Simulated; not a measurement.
# Static equation of state of C6BrNF4 (C2/c) (96 atoms)

The cell holds 96 atoms: 48 C, 8 Br, 8 N and 32 F. Its edges and angles: a = 14.817 Å, b = 6.080 Å, c = 19.596 Å, α = 90.0°, β = 101.5°, γ = 90.0°. It derives from C6BrNF4 (C2/c), repeated 1×1×1. The starting structure: C6BrNF4, space group C2/c, structure from the Crystallography Open Database, 1 x 1 x 1 conventional cells; every coordinate displaced by a Gaussian of 0.02 Å.

Calculated with an electronic-structure code: Kohn-Sham DFT, PBE, PAW (set soft_2), plane waves; cutoff 420 eV, k-mesh 1×3×1, fermi-dirac smearing of 0.025 eV. Cell and atoms were relaxed first, to V0 = 18.022 Å³ an atom at a residual P0 = 0.003 GPa. The cell was then scaled evenly, and the atoms were relaxed at each volume.

```
volume (Å³/atom)  pressure (GPa)
          16.220               ?
          16.941          0.1471
          17.481         0.06280
          18.562        -0.04537
          19.103        -0.06411
```

**Question.** Fit the third-order Birch–Murnaghan equation to the rows given and extrapolate to the withheld row.

**Working.**

Take the Eulerian strain f = ½[(V0/V)^(2/3) − 1] and the normalised pressure F = (P − P0) / [3f(1 + 2f)^(5/2)]. The third-order Birch–Murnaghan equation is then the line F = B0 + (3/2)B0(B′ − 4) f, so u = f and v = F.

| u = f | v = F (GPa) |
| --- | --- |
| 0.0210565 | 2.05062 |
| 0.0102569 | 1.83322 |
| -0.00975638 | 1.75242 |
| -0.0190507 | 1.30275 |

With n = 4: mean u = 6.2657e-4, mean v = 1.73475, Σ(u − ū)² = 0.0010051, Σ(u − ū)(v − v̄) = 0.015719. Slope b = 0.015719 / 0.0010051 = 15.638; intercept a = v̄ − b ū = 1.7250.

So B0 = a = 1.72 GPa and B′ = 4 + 2b/(3a) = 10.0. At the withheld volume f = 0.03638, F = a + b f = 2.294 GPa, and P = P0 + 3f(1 + 2f)^(5/2) F.

Prediction at 16.220: 0.3019 GPa. The run gave 0.3323 GPa, so the fit is low by 0.030 GPa (9.1 % of the value).

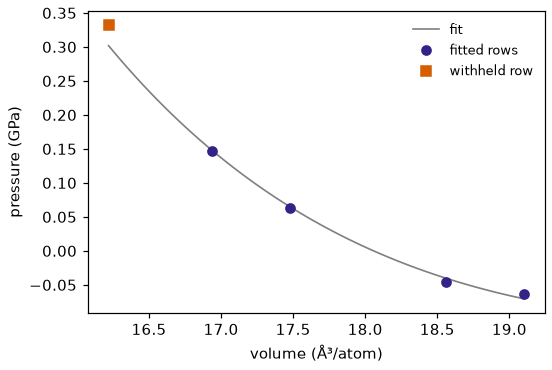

The fit, the rows that it rests on and the withheld row.

B′ = 10 lies outside the range of 3 to 6 that is common for dense crystals. The series isn't one smooth equation of state: even a line fitted to all rows, the withheld one included, misses F by up to 10.9 %. B0 and B′ are then only the numbers of this fit, not moduli of the material. Among the rows given, the largest miss of the fit is at 19.103, by 0.0064 GPa (1.6 % of the range of the table).

Limits: Static cells at zero temperature; the cell shape is held. The program notes that the SCF threshold of these relaxations is loose for the stress.

Measured cost of this study's runs, whether or not they are used above (PBE, C6BrNF4, 96 atoms, k-mesh 1×3×1, cutoff 420 eV), all on 4 threads of Arm Neoverse V2, shared host:

| run | runs | wall time |
| --- | --- | --- |
| SCF and DOS | 1 | 93 s |
| relaxation of atoms | 5 | 3.4 to 5.2 min each |

[Logs are printed without paths, hosts, clocks, repeated set-up lines and the standing remarks that a program may print on its own settings, such as how far it seeks lower states.]

[Hosts, paths, dates, database ids (printed as entryN), source tags and the programs' standing remarks are cut or masked in the printed files.]
